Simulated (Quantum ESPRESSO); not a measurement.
# Electron bands of SiC

Moissanite (SiC) in the hexagonal space group P6₃mc, with a = 3.076 Å and c = 5.048 Å. The plot shows bands computed with PBE in Quantum ESPRESSO (a plane-wave cutoff of 1007 eV). Dots are the computed points. Zero is the top of the valence band.

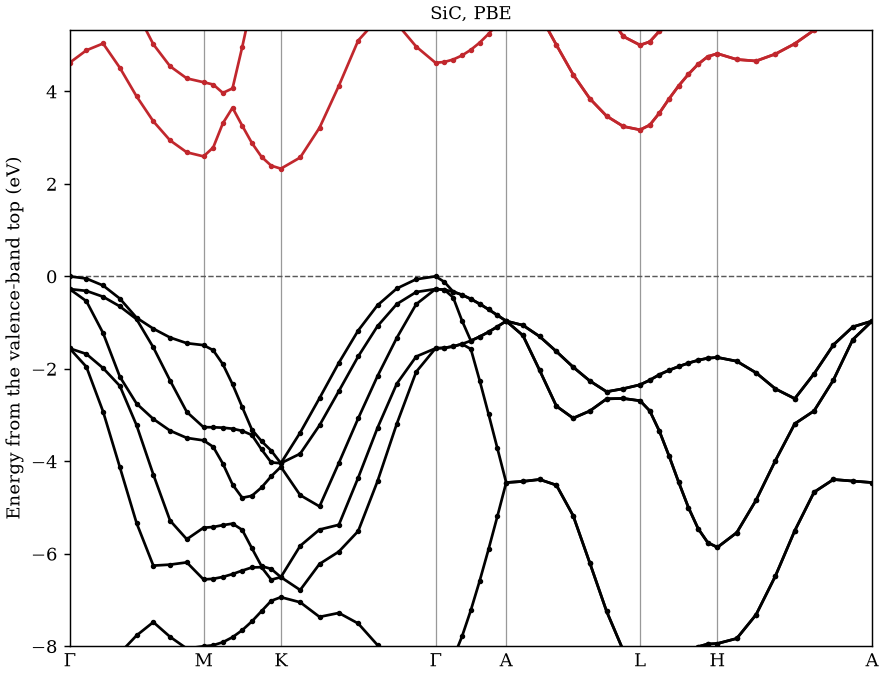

On the lines shown, the highest filled state is at Γ, the lowest empty one at K. That makes an indirect gap of 2.33 eV. Vertical transitions start at 4.08 eV, at M. PBE as a rule gives too small a gap, so the measured one is probably larger.

| point | highest filled (eV) | lowest empty (eV) | difference (eV) |
| --- | --- | --- | --- |
| Γ | 0.00 | 4.62 | 4.62 |
| M | −1.49 | 2.60 | 4.08 |
| K | −4.04 | 2.33 | 6.37 |
| A | −0.97 | 5.71 | 6.67 |
| L | −2.34 | 3.17 | 5.51 |
| H | −1.75 | 4.82 | 6.57 |

Some of these levels lie outside the frame of the plot.

Wall times in the study that this comes from, which may hold more runs than are used here (Quantum ESPRESSO's pw.x, PBE, SiC, 4 atoms, cutoff 74 Ry), all on 4 MPI ranks of Arm Neoverse N1, shared host:

| run | k-mesh | wall time |
| --- | --- | --- |
| SCF | 6×6×4 | 7 s |
| bands at fixed density | – | 7 s |

Each time is that of one step. Some steps read the files of earlier runs, which need not all be listed here.

[This study's Quantum ESPRESSO runs used version 7.5.]
